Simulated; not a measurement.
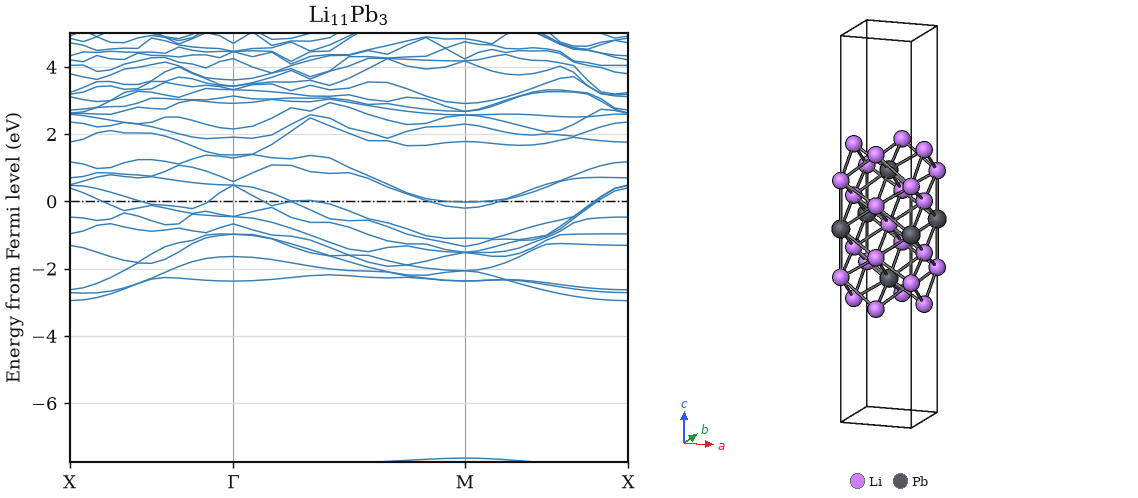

Band structure, beside the structure. Energies are counted from the Fermi level.

Structure: a (100) slab cut from Li₃Pb (Fm-3m), of composition Li₁₁Pb₃ (not the bulk's), ended by Li planes, 14 atoms in the cell.

Computed with an electronic-structure code: DFT PBE, scalar-relativistic, plane waves, PAW, no spin polarisation, 7×7×1 k mesh, 420 eV cutoff, Gaussian smearing of 0.1 eV.

**Is there a gap at the Fermi level?**

A metal: bands cross the Fermi level along this path.

**On which lines of the path do bands cross the Fermi level?**

Bands cross the Fermi level on every line of the path.

Spin-orbit coupling is left out, which matters for Pb.

The PBE single point behind this (14 atoms in its input) needed 2.2 min on 2 threads of Arm Neoverse V1, with a peak memory of 1.4 GiB. The host was shared with other jobs. The program was a development build.
